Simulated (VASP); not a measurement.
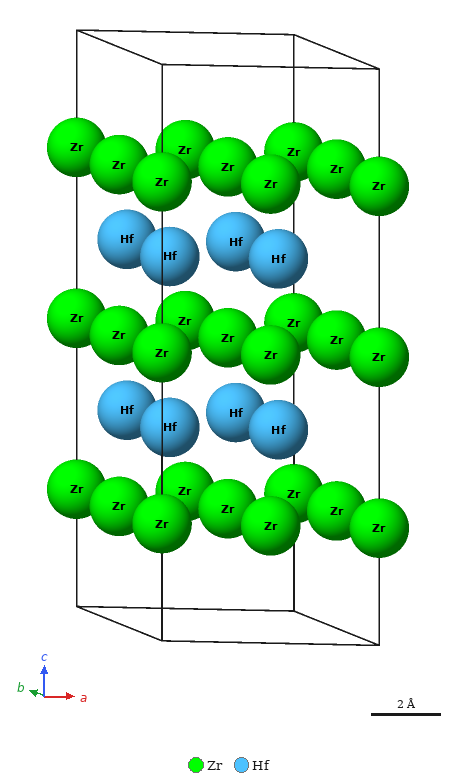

Fig. 1: The structure (spheres-only view of the 2 × 2 repeat of the cell, with the vacuum cut short, seen slightly off an axis).

## Single-point calculation, with input and output: Hf₂Zr₃ (part 1 of 2)

The run: single-point calculation of Hf₂Zr₃ (slab, 5 atoms in the cell). Method and program: Kohn-Sham DFT of a periodic cell, PBE, VASP PAW PBE potentials, recommended, no spin polarisation (VASP 6.6.1).

The structure derives from a Materials Project entry. It belongs to a series of runs on one base structure; here: scf = ALGO=VeryFast IMIX=4 AMIX=0.4 BMIX=1.0 MAXMIX=-45 NELMDL=-12 EDIFF=1e-06 NELM=80 empty=6; the (0 0 1) slab of HfZr, cut from the database cell, not relaxed.

### INCAR
```
SYSTEM = Hf2Zr3
PREC = Accurate ; ENCUT = 520
EDIFF = 1E-6 ; ISMEAR = 0
SIGMA = 0.05 ; LREAL = .FALSE.
LASPH = .TRUE. ; NELM = 80
ALGO = VeryFast ; ISIF = 2
LWAVE = .FALSE. ; LCHARG = .FALSE.
LDIPOL = .TRUE. ; IDIPOL = 3
DIPOL = 0.5 0.5 0.500 ; GGA = PE
NBANDS = 34 ; IMIX = 4
AMIX = 0.4 ; BMIX = 1.0
MAXMIX = -45 ; NELMDL = -12
```

### KPOINTS
```
Automatic mesh
0
G
  6 6 1
  0 0 0
```

### POSCAR
```
Hf2Zr3
1.0
    3.2188335234      0.0000000000      0.0000000000
   -1.6094167617      2.7875916018      0.0000000000
    0.0000000000      0.0000000000     25.2001790372
Zr Hf
3 2
Direct
    0.0000000000      0.0000000000      0.2976169332
    0.0000000000      0.0000000000      0.5000000000
    0.0000000000      0.0000000000      0.7023830668
    0.3333333300      0.6666666600      0.3988084666
    0.3333333300      0.6666666600      0.6011915334
```

Launch command:
```bash
cat potpaw_PBE.64/Zr_sv/POTCAR potpaw_PBE.64/Hf_pv/POTCAR > POTCAR
mpirun -np 1 vasp_std > vasp.out
```

### OSZICAR
```
N       E                     dE             d eps       ncg     rms          rms(c)
RMM:   1     0.826121217194E+03    0.82612E+03   -0.24313E+04   238   0.131E+03
RMM:   2     0.172573551681E+03   -0.65355E+03   -0.91039E+03   238   0.364E+02
RMM:   3     0.500367188383E+02   -0.12254E+03   -0.28827E+03   238   0.233E+02
RMM:   4    -0.110064674205E+01   -0.51137E+02   -0.61902E+02   238   0.123E+02
RMM:   5    -0.194085230445E+02   -0.18308E+02   -0.16182E+02   238   0.620E+01
RMM:   6    -0.275312832247E+02   -0.81228E+01   -0.72077E+01   238   0.391E+01
RMM:   7    -0.323487999063E+02   -0.48175E+01   -0.43789E+01   238   0.278E+01
RMM:   8    -0.356460892673E+02   -0.32973E+01   -0.30035E+01   238   0.225E+01
RMM:   9    -0.427665912098E+02   -0.71205E+01   -0.70537E+01   867   0.185E+01
RMM:  10    -0.459720557345E+02   -0.32055E+01   -0.30034E+01   941   0.111E+01
RMM:  11    -0.467431617518E+02   -0.77111E+00   -0.68480E+00   931   0.629E+00
RMM:  12    -0.470296840512E+02   -0.28652E+00   -0.24984E+00   929   0.392E+00    0.759E+01
RMM:  13    -0.579255540043E+02   -0.10896E+02   -0.67669E+01   834   0.177E+01    0.241E+01
RMM:  14    -0.956473760346E+02   -0.37722E+02   -0.14740E+02   860   0.296E+01    0.530E+01
RMM:  15    -0.602220931660E+02    0.35425E+02   -0.14579E+01   748   0.124E+01    0.305E+01
RMM:  16    -0.526407986713E+02    0.75813E+01   -0.43599E+01   796   0.154E+01    0.157E+01
RMM:  17    -0.437194771737E+02    0.89213E+01   -0.41059E+00   700   0.657E+00    0.813E+00
RMM:  18    -0.434951052726E+02    0.22437E+00   -0.11588E+00   743   0.257E+00    0.418E+00
RMM:  19    -0.435145290049E+02   -0.19424E-01   -0.42837E-01   778   0.132E+00    0.445E+00
RMM:  20    -0.435333680669E+02   -0.18839E-01   -0.23189E-01   872   0.857E-01    0.435E+00
RMM:  21    -0.435454577122E+02   -0.12090E-01   -0.11427E-01   908   0.576E-01    0.436E+00
RMM:  22    -0.435828187721E+02   -0.37361E-01   -0.13862E-01   772   0.816E-01    0.425E+00
RMM:  23    -0.435576875650E+02    0.25131E-01   -0.60786E-02   755   0.640E-01    0.371E+00
RMM:  24    -0.435600226879E+02   -0.23351E-02   -0.48862E-02   758   0.723E-01    0.374E+00
RMM:  25    -0.435878641058E+02   -0.27841E-01   -0.21632E-01   872   0.318E+00    0.618E+00
RMM:  26    -0.436027841285E+02   -0.14920E-01   -0.12391E-01   788   0.113E+00    0.446E+00
RMM:  27    -0.435370215380E+02    0.65763E-01   -0.44544E-02   801   0.103E+00    0.326E+00
RMM:  28    -0.434820617020E+02    0.54960E-01   -0.59688E-02   799   0.103E+00    0.269E+00
RMM:  29    -0.435020072629E+02   -0.19946E-01   -0.58257E-02   767   0.673E-01    0.289E+00
RMM:  30    -0.434774296888E+02    0.24578E-01   -0.41030E-02   804   0.113E+00    0.102E+00
RMM:  31    -0.434718468064E+02    0.55829E-02   -0.18592E-02   737   0.406E-01    0.616E-01
RMM:  32    -0.434714300077E+02    0.41680E-03   -0.84779E-03   721   0.299E-01    0.424E-01
RMM:  33    -0.434709643365E+02    0.46567E-03   -0.32345E-03   729   0.193E-01    0.324E-01
RMM:  34    -0.434698399722E+02    0.11244E-02   -0.21324E-03   728   0.144E-01    0.242E-01
RMM:  35    -0.434700731629E+02   -0.23319E-03   -0.11809E-03   740   0.114E-01    0.245E-01
RMM:  36    -0.434700032324E+02    0.69930E-04   -0.81864E-04   741   0.841E-02    0.223E-01
RMM:  37    -0.434695543689E+02    0.44886E-03   -0.76691E-04   753   0.939E-02    0.120E-01
RMM:  38    -0.434695400367E+02    0.14332E-04   -0.67968E-04   762   0.958E-02    0.102E-01
RMM:  39    -0.434695957832E+02   -0.55746E-04   -0.40499E-04   736   0.594E-02    0.347E-02
RMM:  40    -0.434696283151E+02   -0.32532E-04   -0.24794E-04   682   0.385E-02    0.432E-02
RMM:  41    -0.434696297508E+02   -0.14357E-05   -0.13196E-04   657   0.347E-02    0.328E-02
RMM:  42    -0.434696255715E+02    0.41792E-05   -0.10811E-04   651   0.273E-02    0.194E-02
RMM:  43    -0.434696369895E+02   -0.11418E-04   -0.68884E-05   562   0.189E-02    0.149E-02
RMM:  44    -0.434696438759E+02   -0.68864E-05   -0.50332E-05   517   0.157E-02    0.149E-02
RMM:  45    -0.434696508189E+02   -0.69431E-05   -0.43042E-05   577   0.183E-02    0.670E-03
RMM:  46    -0.434696566624E+02   -0.58434E-05   -0.30688E-05   440   0.134E-02    0.384E-03
RMM:  47    -0.434696605557E+02   -0.38933E-05   -0.23888E-05   429   0.123E-02    0.574E-03
RMM:  48    -0.434696622201E+02   -0.16644E-05   -0.18574E-05   373   0.935E-03    0.340E-03
RMM:  49    -0.434696639057E+02   -0.16856E-05   -0.14900E-05   346   0.827E-03    0.293E-03
RMM:  50    -0.434696652656E+02   -0.13599E-05   -0.12122E-05   371   0.769E-03    0.200E-03
RMM:  51    -0.434696663952E+02   -0.11296E-05   -0.97620E-06   251   0.656E-03    0.562E-04
RMM:  52    -0.434696671849E+02   -0.78972E-06   -0.80804E-06   247   0.613E-03
   1 F= -.43469667E+02 E0= -.43459579E+02  d E =-.201761E-01
```

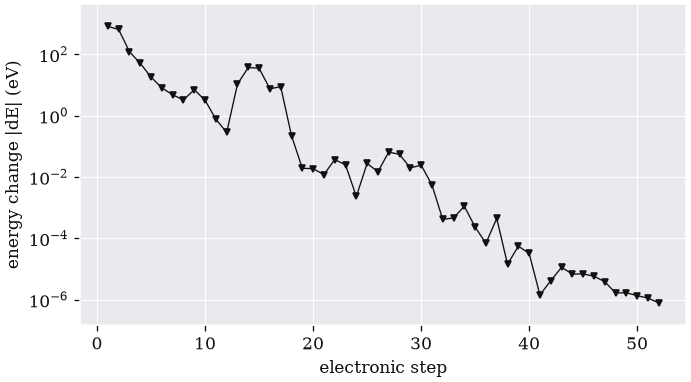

Fig. 2: Convergence of the self-consistent field: energy change |dE| against the electronic step. It takes 52 electronic steps.

### Parts of OUTCAR
```
SYSTEM = Hf2Zr3
   PREC = Accurate
   ENCUT = 520
   EDIFF = 1E-6
   ISMEAR = 0
   LREAL = .FALSE.
   LASPH = .TRUE.
   NELM = 80
   ISIF = 2
   GGA = PE
   IMIX = 4
   AMIX = 0.4
   NELMDL = -12

 Found      7 irreducible k-points:

 Following reciprocal coordinates:
            Coordinates               Weight
  0.000000  0.000000  0.000000      1.000000
  0.166667  0.000000  0.000000      6.000000
  0.333333  0.000000  0.000000      6.000000
  0.500000  0.000000  0.000000      3.000000
  0.166667  0.166667  0.000000      6.000000
  0.333333  0.166667  0.000000     12.000000
   k-points           NKPTS =      7   k-points in BZ     NKDIM =      7   number of bands    NBANDS=     34
   number of dos      NEDOS =    301   number of ions     NIONS =      5
   total plane-waves  NPLWV = 110592
   dimension x,y,z NGX =    24 NGY =   24 NGZ =  192
   dimension x,y,z NGXF=    48 NGYF=   48 NGZF=  384
   ions per type =               3   2
   NGX,Y,Z   is equivalent  to a cutoff of  12.40, 12.40, 12.67 a.u.
   NGXF,Y,Z  is equivalent  to a cutoff of  24.79, 24.79, 25.33 a.u.
 SYSTEM =  Hf2Zr3
   PREC   = accura    normal or accurate (medium, high low for compatibility)
   ISTART =      0    job   : 0-new  1-cont  2-samecut
   ICHARG =      2    charge: 1-file 2-atom 10-const
   ISPIN  =      1    spin polarized calculation?
   LNONCOLLINEAR =      F non collinear calculations
   LSORBIT =      F    spin-orbit coupling
   LASPH  =      T    aspherical Exc in radial PAW
   ENCUT  =  520.0 eV  38.22 Ry    6.18 a.u.   5.98  5.98 46.86*2*pi/ulx,y,z
   NELM   =     80;   NELMIN=  2; NELMDL=-12     # of ELM steps
   EDIFF  = 0.1E-05   stopping-criterion for ELM
   LREAL  =      F    real-space projection
   EDIFFG = 0.1E-04   stopping-criterion for IOM
   NSW    =      0    number of steps for IOM
   IBRION =     -1    ionic relax: 0-MD 1-quasi-New 2-CG
   NFREE  =      0    steps in history (QN), initial steepest desc. (CG)
   ISIF   =      2    stress and relaxation
   ISYM   =      2    0-nonsym 1-usesym 2-fastsym
   POTIM  = 0.5000    time-step for ionic-motion
   TEBEG  =    0.0;   TEEND  =   0.0 temperature during run
   PSTRESS=    0.0 pullay stress
   NELECT =      56.0000    total number of electrons
   NUPDOWN=      -1.0000    fix difference up-down
   EMIN   =  10.00;   EMAX   =-10.00  energy-range for DOS
   EFERMI =   0.00;   METHOD = LEGACY
   ISMEAR =     0;   SIGMA  =   0.05  broadening in eV -4-tet -1-fermi 0-gaus
   EFERMI_NEDOS =   21; number of points for ismear=-14 and -15
   IALGO  =     48    algorithm
   IMIX   =      4    mixing-type and parameters
     AMIX     =   0.40;   BMIX     =  1.00
     AMIX_MAG =   1.60;   BMIX_MAG =  1.00
  volume/ion in A,a.u.               =      45.22       305.18
  Fermi-wavevector in a.u.,A,eV,Ry     =   1.028080  1.942790 14.380668  1.056949
  Thomas-Fermi vector in A             =   2.162058
   LORBIT       =      0    0 simple, 1 ext, 2 COOP (PROOUT), +10 PAW based schemes
   GGA     = PE    functional components
   LHFCALC =     F    Hartree Fock is set to
   AEXX    =    0.0000 exact exchange contribution
   IVDW    =     0    specifies the selected vdW correction
   LEPSILON=     F    determine dielectric tensor
   LRPA    =     F    only Hartree local field effects (RPA)
 non-spin polarized calculation
 RMM-DIIS sequential band-by-band
 Gauss-broadening in eV      SIGMA  =   0.05
  energy-cutoff  :      520.00
  volume of cell :      226.12
 maximum number of plane-waves:      6150
 NGX is ok and might be reduce to    24
   NGX = 11   NGY = 11   NGZ = 93

 dipolmoment           0.000000      0.000000      0.000000 electrons x Angstroem

 number of electron      56.0000003 magnetization

 dipolmoment           0.000000      0.000000     -0.000000 electrons x Angstroem

 Free energy of the ion-electron system (eV)
  ---------------------------------------------------
  ext. energy  EPLUGINS =         0.00000000
  ---------------------------------------------------
  free energy    TOTEN  =       -43.46966718 eV

  energy without entropy =      -43.44949107  energy(sigma->0) =      -43.45957913

 E-fermi :   1.7606     XC(G=0):  -6.4857     alpha+bet : -7.2835

 val. band max:        1.7091685407   @ k =   0.3333   0.3333   0.0000
 cond. band min:       1.7619959642   @ k =   0.3333   0.0000   0.0000
 fundamental gap:      0.0528274235
 Fermi energy:         1.7606142871

 k-point     1 :       0.0000    0.0000    0.0000
  band No.  band energies     occupation
      1     -47.3054      2.00000
      2     -47.3054      2.00000
      3     -46.8968      2.00000
      4     -28.9557      2.00000
      5     -28.9338      2.00000
      6     -28.5996      2.00000
      7     -28.5996      2.00000
      8     -28.5992      2.00000
      9     -28.5992      2.00000
     10     -25.3747      2.00000
     11     -25.3725      2.00000
     12     -24.9945      2.00000
     13     -24.9348      2.00000
     14     -24.9348      2.00000
     15     -24.9348      2.00000
     16     -24.9348      2.00000
     17     -24.5468      2.00000
     18     -24.5468      2.00000
     19      -4.5823      2.00000
     20      -3.9518      2.00000
     21      -2.2964      2.00000
     22      -1.9096      2.00000
     23      -1.5490      2.00000
     24       1.6244      1.99988
     25       1.6293      1.99980
     26       2.0876      0.00000
     27       2.3540      0.00000
     28       2.5317      0.00000
     29       2.5857      0.00000
     30       2.5900      0.00000
     31       2.5907      0.00000
     32       2.6279      0.00000
     33       2.7055      0.00000
     34       2.8204      0.00000
```

The PBE single point behind this (5 atoms in its input) took 6.7 min (wall time) on one MPI rank of Intel Xeon Platinum 8259CL (Skylake/Cascade Lake). The host was shared, so the time is rough.
